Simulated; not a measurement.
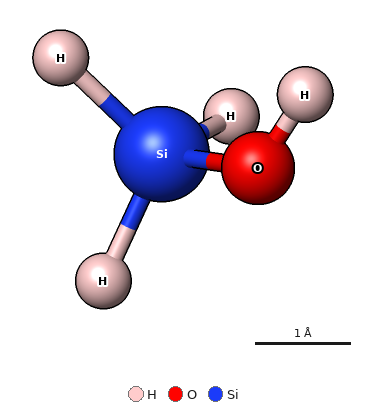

Figure 1. The structure (ball-and-stick view, seen at a tilt). Bond lengths as drawn: H–O 0.96 Å, H–Si 1.48 to 1.49 Å and O–Si 1.65 Å.

## Run report: SiH₄O, single-point calculation

System: SiH₄O.
Method: RKS B2PLYP (frozen core)/def2-TZVPP.

The geometry comes from this level: PBE0-D4/def2-TZVP.

Input
```yaml
crystal:
  periodic: [false, false, false]
  atoms:
    - {symbol: H, position_ang: [-0.343800, -1.663499, -1.216195]}
    - {symbol: O, position_ang: [-0.432480, -1.261134, -0.351827]}
    - {symbol: Si, position_ang: [-1.726093, -0.274315, -0.090842]}
    - {symbol: H, position_ang: [-1.717654, 0.897947, -1.008905]}
    - {symbol: H, position_ang: [-1.610059, 0.184923, 1.311803]}
    - {symbol: H, position_ang: [-3.014527, -0.995722, -0.282310]}
basis:
  gaussian: {orbitals: def2-TZVPP}
hamiltonian: {xc: {name: B2PLYP}}
```

Command:
```bash
dft run in.yaml --threads 4 --pin off --events-out ev --progress --plain --max-ram 9574MiB
```

Output
```
Functional definition: B2PLYP
  name "B2PLYP"
  cite "Grimme, J. Chem. Phys. 124, 034108 (2006) doi:10.1063/1.2148954"
  cite "Becke, Phys. Rev. A 38, 3098 (1988) doi:10.1103/PhysRevA.38.3098"
  cite "Lee, Yang & Parr, Phys. Rev. B 37, 785 (1988) doi:10.1103/PhysRevB.37.785"
  parameter a = 0.53
  parameter c = 0.27
  exchange = (1 - a)*b88_x + a*exact_x
  correlation = (1 - c)*lyp_c + c*(mp2_os + mp2_ss)
746 factors; integrals over basis functions are off by at most 1.2e-3 eV
mean field evaluation 1: about -9980.9247 eV, gradient 4.4e1 eV
mean field evaluation 2: about -9980.9239 eV, gradient 4.4e1 eV
mean field evaluation 4: about -9983.9864 eV, gradient 2.2e0 eV
mean field evaluation 8: about -9983.9967 eV, gradient 9.2e-2 eV
mean field evaluation 16: about -9983.9967 eV, gradient 2.8e-6 eV
mean field -9983.99667344 eV, -366.9051103529 hartree, gradient 2.8e-6 eV, S^2 0.000000; 0 other end points of the search recorded, 0 dependent functions left out
6 core orbitals not correlated: weight in the atoms' cores, before any rotation towards them, 1.000 or more for the frozen orbitals, at most 0.000 for the correlated occupied ones
reference -9983.99680571 eV, -366.9051152136 hartree; 7, 7 occupied and 116, 116 virtual orbitals, 746 factors
second order -12.31561242 eV of doubles, -0.00000000 eV of singles
Total energy: -9987.32202106 eV, -367.0273146239 hartree
```

Key numbers

```json
{"quantity": "outcome", "value": "converged"}
{"quantity": "total energy", "value": "−9987.3220 eV"}
{"quantity": "mean-field energy", "value": "−9983.9968 eV"}
{"quantity": "SCF solution under orbital rotations", "value": "stable"}
{"quantity": "hardware", "value": "4 threads of AMD EPYC, 180 GiB of memory available, shared host"}
{"quantity": "wall time", "value": "4.1 s (CPU time 7.8 s)"}
{"quantity": "peak memory", "value": "0.54 GiB"}
```
